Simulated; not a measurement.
Run report: HfO2, field-gradient calculation

HfO2 (P2₁/c, 12 atoms in the cell), computed with DFT, r2SCAN, plane-wave PAW, default files, scalar-relativistic, no spin polarisation.

The structure derives from a Materials Project entry. It belongs to a series of runs on one base structure; here: functional r2SCAN. Figures and captions count atoms from 1; the log counts them from 0 in places.

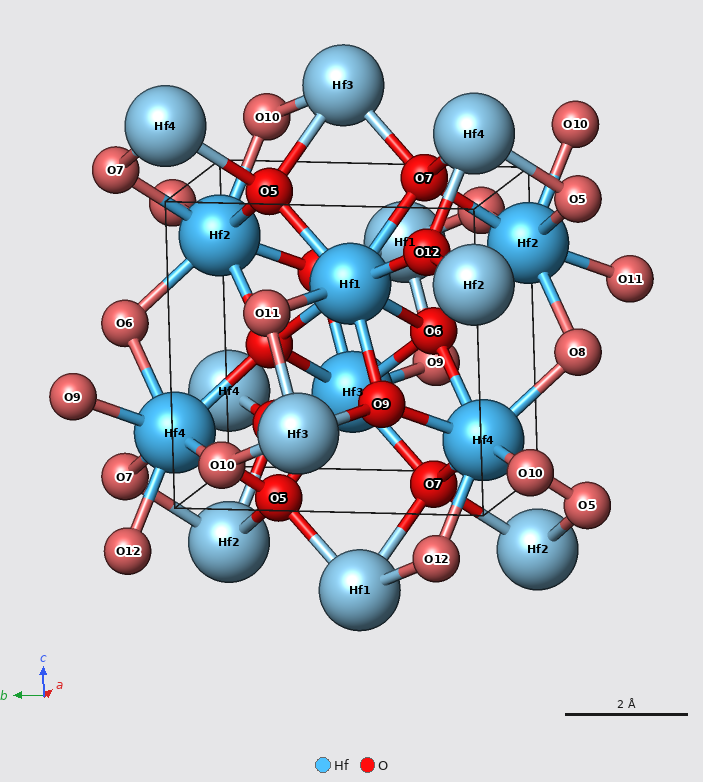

Figure 1. The structure as given in the input (ball-and-stick view of the cell of the calculation, seen at an oblique angle; neighbours outside the cell are drawn fainter; atoms are numbered from 1 in the order of the input). Near neighbours in the crystal (not all of them lie inside the picture): Hf has 7 O at 2.03 to 2.24 Å; O has 4 Hf at 2.13 to 2.24 Å; O has 3 Hf at 2.03 to 2.13 Å.

### Input
```yaml
crystal:
  lattice:
    - [5.0941750112, 0.0, 0.0]
    - [0.0, 5.1506447, 0.0]
    - [-0.8761689838, 0.0, 5.2029534954]
  atoms:
    - { symbol: Hf, position: [0.27613578, 0.45806468, 0.70790733] }
    - { symbol: Hf, position: [0.72386422, 0.95806468, 0.79209267] }
    - { symbol: Hf, position: [0.72386422, 0.54193532, 0.29209267] }
    - { symbol: Hf, position: [0.27613578, 0.04193532, 0.20790733] }
    - { symbol: O, position: [0.44799782, 0.74252595, 0.97857799] }
    - { symbol: O, position: [0.55200218, 0.24252595, 0.52142201] }
    - { symbol: O, position: [0.55200218, 0.25747405, 0.02142201] }
    - { symbol: O, position: [0.44799782, 0.75747405, 0.47857799] }
    - { symbol: O, position: [0.06836078, 0.33075888, 0.34625278] }
    - { symbol: O, position: [0.93163922, 0.83075888, 0.15374722] }
    - { symbol: O, position: [0.93163922, 0.66924112, 0.65374722] }
    - { symbol: O, position: [0.06836078, 0.16924112, 0.84625278] }
kpoints:
  mp_grid: { grid: [6, 5, 5] }
scf:
  occupations: { method: fermi_dirac, width: 0.01 }
hamiltonian:
  xc: r2scan
  pseudopotentials: { kind: paw }
output:
  forces: true
  stress: true
  populations: true
  efg:
    quadrupole_moments_barn: { Hf: 3.365, O: -0.02558 }
    contact_densities: true
```

Run on 1 thread of Arm Neoverse V2, 24 GiB of memory available, shared host.

Command:
```bash
dft run input.yaml --threads 1 --pin off --max-ram 3072MiB --backend cpu --events-out ev --progress --plain --runs-dir out
```

### Log
```
Hf: output.efg is read without spin–orbit coupling, which moves field gradients at and beside such atoms by some per cent and up to a factor of two; PAW files take it under magnetization.noncollinear and magnetization.spin_orbit
Engine: dft, aarch64-unknown-linux-gnu
Pseudopotentials: kind: paw
Pseudopotential: Hf, paw, valence charge 26, recommended cutoff 500 eV (meta_gga), Hf.paw
Pseudopotential: O, paw, valence charge 6, recommended cutoff 500 eV (meta_gga), O.paw
Functional definition: r2SCAN
  parameter k0 = 0.174
  parameter k1 = 0.065
  parameter a1 = 4.9479
  exchange = r2scan_x(k0 = k0, k1 = k1, a1 = a1)
  correlation = r2scan_c
Crystal: 12 atoms, lattice volume = 136.517 Å³
Basis set: ecut = 500 eV, 3489 PW (Γ), exchange–correlation on 160×160×160 points (64 copies of the dense FFT grid, shifted against one another)
Bands: 92, of which v1, the nominal top of the filled ones, is band 76 counted from 1 (75 counted from 0)
Symmetry: 4 space group operations
Space group: P21/c (ITA 14), of the structure as read, at distance tolerance 5.1e-5 Å
k-points: 48 of 150
Non-local potential: Hf, projectors of the file, l = 0: 3, l = 1: 2, l = 2: 2, l = 3: 3
Non-local potential: O, projectors of the file, l = 0: 2, l = 1: 2, l = 2: 1
PAW form: soft (Blöchl's): semilocal exchange-correlation on the pseudo side does not see the compensation charge
PAW frozen core: Hf, regenerated for the run's functional (the file was generated under x = pbe(κ = 0.804, μ = 0.2195149727645171), c = pbe(β = 0.06672455060314922))
PAW frozen core: O, regenerated for the run's functional (the file was generated under x = pbe(κ = 0.804, μ = 0.2195149727645171), c = pbe(β = 0.06672455060314922))
PAW one-centre angular grid: Hf, 974 points (default); XC on 160 Gauss nodes
PAW one-centre angular grid: O, 302 points (default); XC on 160 Gauss nodes
Initial density: superposition of atomic densities (neutral atoms: chi_scale 0, normalization atom), corrected by the library's trained network
Initial wavefunctions: pseudopotential atomic-orbital guess
Functional: x = r2scan, c = r2scan; τ floored in thin density (d = 2e-4 eV/Å³)
SCF iter   1: F=—  HF=-67505.505128 eV  |F-HF|=—  |Δ(HF+E_count)|=         —  Δρ=1.06e-2  dr2=1.18e-1  dr2_τ=8.35e-1  ethr=1.77e-3  ⟨swp⟩=6.0  Hψ=13784  notcnv=0  defer=258
preconditioner: auto → Resta (q_TF=auto, 2.778 Å⁻¹)  ε∞=4.9  [insulator: Δε(μ)=4.798 eV  Ē_g=19.304 eV  σ=0.010 eV  W_gap=1.00  n_scr=48 (ndim 8)  ℏωp=38.1 eV  f_vac=0.074  D(μ)=0.00/eV (n_scr^D=0)  ε∞_Penn≈4.9]
SCF iter   2: F=—  HF=-67505.715362 eV  |F-HF|=—  |Δ(HF+E_count)|=   2.10e-1  Δρ=5.63e-3  dr2=3.24e-2  dr2_τ=5.11e-3  ethr=7.74e-5  ⟨swp⟩=2.1  Hψ=9036  notcnv=0  defer=474
SCF iter   3: F=—  HF=-67505.712280 eV  |F-HF|=—  |Δ(HF+E_count)|=   3.08e-3  Δρ=3.50e-3  dr2=6.99e-3  dr2_τ=1.66e-3  ethr=2.13e-5  ⟨swp⟩=2.0  Hψ=6732  notcnv=0  defer=474
SCF iter   4: F=—  HF=-67505.712423 eV  |F-HF|=—  |Δ(HF+E_count)|=   1.43e-4  Δρ=9.20e-4  dr2=7.29e-4  dr2_τ=1.46e-4  ethr=4.60e-6  ⟨swp⟩=2.0  Hψ=6732  notcnv=0  defer=474
SCF iter   5: F=—  HF=-67505.712515 eV  |F-HF|=—  |Δ(HF+E_count)|=   9.22e-5  Δρ=1.82e-4  dr2=2.33e-5  dr2_τ=5.05e-6  ethr=4.79e-7  ⟨swp⟩=2.0  Hψ=7396  notcnv=0  defer=474
SCF iter   6: F=—  HF=-67505.712534 eV  |F-HF|=—  |Δ(HF+E_count)|=   1.97e-5  Δρ=7.95e-5  dr2=7.65e-6  dr2_τ=1.23e-6  ethr=1.54e-8  ⟨swp⟩=2.0  Hψ=6822  notcnv=0  defer=474
SCF iter   7: F=—  HF=-67505.712534 eV  |F-HF|=—  |Δ(HF+E_count)|=   3.15e-7  Δρ=1.60e-5  dr2=3.08e-7  dr2_τ=3.51e-8  ethr=5.03e-9  ⟨swp⟩=2.0  Hψ=6822  notcnv=0  defer=474
SCF iter   8: F=-67505.712534 eV  HF=-67505.712534 eV  |F-HF|=2.03e-8  |Δ(HF+E_count)|=   1.03e-7  Δρ=5.78e-6  dr2=4.24e-8  dr2_τ=4.21e-9  ethr=6.58e-11  ⟨swp⟩=10.0  Hψ=19295  notcnv=0
SCF 1 converged in 8 iterations: F = -67505.712534 eV  dr2 = 4.24e-8
  greatest PAW one-centre occupation: 0.999 electrons in one spin orbital (limit 2), on the Hf atom at site 3 (counted from 0), in its partial waves of l = 3
```

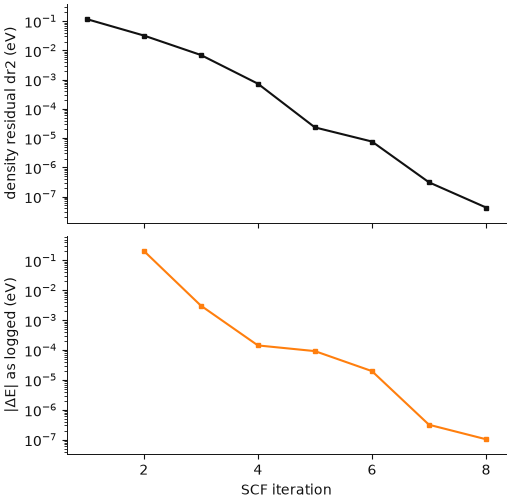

Figure 2. Convergence of the self-consistent field: density residual dr2 and size of the energy change against the SCF iteration. The residual falls at every step.

```
SCF converged after 8 iterations
Free energy (F): -67505.712534 eV
Harris-Foulkes:  -67505.712534 eV  (|F-HF|=2.03e-8)
Internal energy: -67505.712534 eV  (E = F + TS)
E sigma→0 (E₀):  -67505.712534 eV
Fermi energy:    16.337557 eV
--- Per-component energies (eV) ---
  E_band       = -59.446754
  E_kinetic    = 3105.390036
  E_local      = -24457.699208  (includes V_loc(G=0)·N_el)
  E_nonlocal   = -4607.773401
  E_hartree    = 11209.995406
  E_xc         = -1725.418855
  E_vxc        = -2023.464552  (∫ρ·V_xc dr)
  E_paw        = -29089.245344  (= ΣΔE_a)
  E_vpaw       = 5393.179791  (= ΣTr[D̂ρ^β])
  E_aug_tail   = 0.008273  (compensation charges beyond the density's cutoff)
  E_vtau       = 110.909882  (kinetic-family band-sum trace: ∫τ·v_τ [+ j·A + Jᵃ·Aᵃ] dr)
  E_ewald      = -21942.000003
  E_core_change = 1.030560  (= ΣΔE_core)
  E_smearing   = -0.000000  (= −TS)
  E_closure    = -0.000000  (closes the sum)
  Σ components = -67505.712534   (vs F -67505.712534, Δ=0.00e0)
--- Forces (eV/Å), atoms counted from 1 ---
  atom   1  Hf     0.08472209     0.02845392     0.06382484
  atom   2  Hf    -0.08472209     0.02845392    -0.06382484
  atom   3  Hf    -0.08472209    -0.02845392    -0.06382484
  atom   4  Hf     0.08472209    -0.02845392     0.06382484
  atom   5  O     -0.04116987     0.01507245     0.00938667
  atom   6  O      0.04116987     0.01507245    -0.00938667
  atom   7  O      0.04116987    -0.01507245    -0.00938667
  atom   8  O     -0.04116987    -0.01507245     0.00938667
  atom   9  O      0.00147925     0.00700258    -0.04222303
  atom  10  O     -0.00147925     0.00700258     0.04222303
  atom  11  O     -0.00147925    -0.00700258     0.04222303
  atom  12  O      0.00147925    -0.00700258    -0.04222303
  max |Σ_I F_I| component: 2.08e-17 eV/Å
--- Stress (GPa, compression-positive) ---
        3.781602       0.000000       0.245570
        0.000000       3.932499       0.000000
        0.245567       0.000000       3.700312
  P = ⅓ Tr σ = 3.8048 GPa (38.048 kbar)
--- PAW observables at the nuclei: V_zz in 10²¹ V/m², potentials from the cell's mean, atoms counted from 1 ---
  atom   1  Hf V_zz =   +12.262506   η = 0.1279   by run symmetry: allowed   C_q = +997.7430 MHz
            electrostatic potential = -14180.716780 V   contact ρ = 7525046.774088 e/Å³
  atom   2  Hf V_zz =   +12.262506   η = 0.1279   by run symmetry: allowed   C_q = +997.7430 MHz
            electrostatic potential = -14180.716780 V   contact ρ = 7525046.774088 e/Å³
  atom   3  Hf V_zz =   +12.262506   η = 0.1279   by run symmetry: allowed   C_q = +997.7430 MHz
            electrostatic potential = -14180.716780 V   contact ρ = 7525046.774088 e/Å³
  atom   4  Hf V_zz =   +12.262506   η = 0.1279   by run symmetry: allowed   C_q = +997.7430 MHz
            electrostatic potential = -14180.716780 V   contact ρ = 7525046.774088 e/Å³
  atom   5  O  V_zz =    +1.123608   η = 0.7544   by run symmetry: allowed   C_q = -0.6950 MHz
            electrostatic potential = -630.288542 V   contact ρ = 2150.936320 e/Å³
  atom   6  O  V_zz =    +1.123608   η = 0.7544   by run symmetry: allowed   C_q = -0.6950 MHz
            electrostatic potential = -630.288542 V   contact ρ = 2150.936320 e/Å³
  atom   7  O  V_zz =    +1.123608   η = 0.7544   by run symmetry: allowed   C_q = -0.6950 MHz
            electrostatic potential = -630.288542 V   contact ρ = 2150.936320 e/Å³
  atom   8  O  V_zz =    +1.123608   η = 0.7544   by run symmetry: allowed   C_q = -0.6950 MHz
            electrostatic potential = -630.288542 V   contact ρ = 2150.936320 e/Å³
  atom   9  O  V_zz =    +1.119239   η = 0.8183   by run symmetry: allowed   C_q = -0.6923 MHz
            electrostatic potential = -630.803792 V   contact ρ = 2151.104287 e/Å³
  atom  10  O  V_zz =    +1.119239   η = 0.8183   by run symmetry: allowed   C_q = -0.6923 MHz
            electrostatic potential = -630.803792 V   contact ρ = 2151.104287 e/Å³
  atom  11  O  V_zz =    +1.119239   η = 0.8183   by run symmetry: allowed   C_q = -0.6923 MHz
            electrostatic potential = -630.803792 V   contact ρ = 2151.104287 e/Å³
  atom  12  O  V_zz =    +1.119239   η = 0.8183   by run symmetry: allowed   C_q = -0.6923 MHz
            electrostatic potential = -630.803792 V   contact ρ = 2151.104287 e/Å³
--- Band table (eV; the first three rows and the last of 48) ---
  k-point 0: bands = ["-47.8280", "-47.8054", "-47.8020", "-47.8014", "-16.3066", "-16.2707", "-16.2485", "-16.0269", "-15.9498", "-15.9051", "-15.8759", "-15.8386", "-15.8055", "-15.7992", "-15.7460", "-15.6884", "-5.1495", "-3.8279", "-3.6629", "-3.6552", "-3.1217", "-3.0949", "-2.9561", "-2.8525", "3.8087", "3.8204", "3.8238", "3.8240", "3.8306", "3.8345", "3.8450", "3.8456", "3.8482", "3.8517", "3.8536", "3.8573", "3.8575", "3.8582", "3.8615", "3.8630", "3.8703", "3.8705", "3.8769", "3.8773", "3.8778", "3.8875", "3.8879", "3.8983", "3.9029", "3.9206", "3.9305", "3.9595", "8.4218", "8.5067", "9.0634", "9.2158", "9.3213", "9.6896", "10.5254", "10.8070", "10.9883", "11.1794", "11.2091", "11.3567", "11.9137", "12.0535", "12.0714", "12.1255", "12.3221", "12.8226", "12.8652", "12.9891", "13.4816", "13.4843", "13.8169", "14.0176", "19.1370", "19.7124", "19.7878", "20.1672", "20.3604", "20.5213", "20.9682", "20.9689", "21.1891", "21.3827", "21.9389", "22.1206", "22.3011", "22.7128", "23.1019", "23.6060"]
  k-point 1: bands = ["-47.8258", "-47.8072", "-47.8021", "-47.8018", "-16.2780", "-16.2264", "-16.2262", "-16.0547", "-15.9860", "-15.8867", "-15.8734", "-15.8602", "-15.8091", "-15.7915", "-15.7527", "-15.7299", "-4.9892", "-3.7856", "-3.7122", "-3.6411", "-3.2147", "-3.1008", "-3.0220", "-2.8806", "3.8075", "3.8174", "3.8213", "3.8272", "3.8287", "3.8354", "3.8454", "3.8457", "3.8496", "3.8524", "3.8532", "3.8552", "3.8561", "3.8605", "3.8611", "3.8671", "3.8693", "3.8712", "3.8712", "3.8793", "3.8794", "3.8826", "3.8947", "3.8968", "3.9047", "3.9195", "3.9274", "3.9505", "8.5397", "8.7149", "9.2803", "9.3164", "9.5163", "9.7864", "10.3575", "10.6880", "10.7494", "11.0835", "11.3236", "11.4353", "11.6772", "11.8909", "12.0687", "12.2724", "12.3860", "12.5984", "12.7255", "13.1378", "13.2116", "13.4371", "13.6818", "13.8706", "19.1828", "19.5766", "19.7161", "20.2527", "20.5244", "20.5455", "21.1323", "21.1684", "21.3857", "21.5256", "21.7597", "22.1359", "22.5513", "22.8131", "22.9976", "23.6444"]
  k-point 2: bands = ["-47.8199", "-47.8127", "-47.8021", "-47.8021", "-16.1999", "-16.1720", "-16.1349", "-16.0900", "-16.0746", "-15.9513", "-15.8537", "-15.8456", "-15.8265", "-15.8009", "-15.7789", "-15.7681", "-4.5669", "-4.0482", "-3.6885", "-3.6307", "-3.2230", "-3.1489", "-3.0999", "-2.9807", "3.8062", "3.8093", "3.8258", "3.8267", "3.8303", "3.8370", "3.8403", "3.8457", "3.8483", "3.8504", "3.8532", "3.8551", "3.8585", "3.8607", "3.8620", "3.8635", "3.8683", "3.8712", "3.8721", "3.8742", "3.8863", "3.8887", "3.8990", "3.9035", "3.9094", "3.9155", "3.9198", "3.9284", "8.8918", "9.2662", "9.2871", "9.6113", "9.9477", "10.0444", "10.2104", "10.2729", "10.4253", "11.0675", "11.2305", "11.2745", "11.4532", "11.7761", "11.8143", "12.2882", "12.3096", "12.5681", "12.6821", "13.0268", "13.2321", "13.2858", "13.4284", "13.5996", "19.2873", "19.4139", "19.7889", "19.9727", "20.6819", "20.7873", "21.3211", "21.3478", "21.5329", "21.5956", "22.2619", "22.3076", "22.5113", "22.8779", "23.4061", "23.6081"]
  k-point 47: bands = ["-47.8135", "-47.8122", "-47.8063", "-47.8049", "-16.2747", "-16.2628", "-16.2328", "-16.2160", "-15.9056", "-15.8778", "-15.8361", "-15.8165", "-15.8004", "-15.7919", "-15.7405", "-15.7311", "-4.2922", "-4.1985", "-3.9171", "-3.9073", "-3.0747", "-3.0365", "-2.9940", "-2.9557", "3.8171", "3.8201", "3.8267", "3.8278", "3.8313", "3.8363", "3.8386", "3.8418", "3.8492", "3.8544", "3.8553", "3.8570", "3.8584", "3.8601", "3.8649", "3.8675", "3.8689", "3.8702", "3.8714", "3.8721", "3.8800", "3.8804", "3.8914", "3.8931", "3.9063", "3.9065", "3.9198", "3.9243", "9.2933", "9.4559", "9.6227", "9.7447", "9.7957", "9.9348", "10.1517", "10.3649", "10.9427", "11.1327", "11.2583", "11.3812", "11.4146", "11.6732", "11.7101", "12.0229", "12.3873", "12.4090", "12.5787", "12.7186", "13.0246", "13.0693", "13.1842", "13.3572", "19.0480", "19.1761", "19.8039", "19.9988", "20.2985", "20.3684", "20.8119", "20.9139", "21.3860", "21.7373", "21.7745", "22.0968", "22.9692", "23.0295", "23.8266", "24.0633"]
--- Löwdin populations: 12 sites ---
  site symbol       q [e]
     0     Hf     24.5011
     1     Hf     24.5011
     2     Hf     24.5011
     3     Hf     24.5011
     4      O      6.7230
     5      O      6.7230
     6      O      6.7230
     7      O      6.7230
     8      O      6.6784
     9      O      6.6784
    10      O      6.6784
    11      O      6.6784
  spilling = 0.002565 (of n_electrons = 152.000000)
```

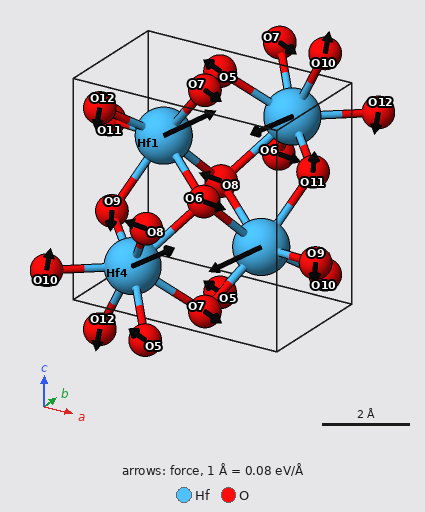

Figure 3. Forces on the atoms as black arrows (ball-and-stick view of the cell of the calculation, seen slightly off an axis; bonded neighbours outside the cell are drawn too; atoms are numbered from 1 in the order of the input). The largest act on all 4 Hf atoms (0.11 eV/Å); all 8 O atoms (0.04 eV/Å). The geometry is not a stationary point of this energy.

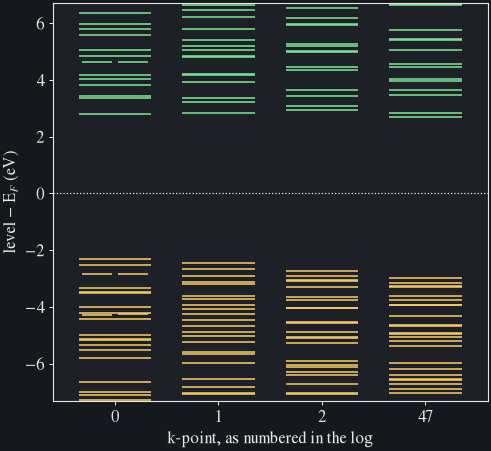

Figure 4. Kohn–Sham levels near the Fermi level (dotted) at the few k-points that the log prints; levels within 0.02 eV of each other stand side by side. Among these points the highest filled and lowest empty levels are 5.03 eV apart; the gap on the full mesh, 4.64 eV, has an edge at a point that isn't printed.

### Summary

| quantity | value |
| --- | --- |
| outcome | converged |
| space group (tolerance 0.01 Å) | P2₁/c (14) |
| electrons treated | 152 |
| free energy | −67505.7125 eV |
| Fermi energy | 16.338 eV |
| gap on the k-point mesh | 4.64 eV |
| pressure | 3.80 GPa |
| field gradient V_zz (10²¹ V/m²) | Hf 12.26, Hf 12.26, Hf 12.26, Hf 12.26, O 1.12, O 1.12, O 1.12, O 1.12 (the first 8 of 12 sites) |
| largest force (length of the vector) | 0.110 eV/Å |
| wall time | 93 s |
| peak memory | 0.98 GiB |

Warnings of the run: the field gradients leave out spin–orbit coupling. Spin–orbit coupling is left out, which matters for Hf.
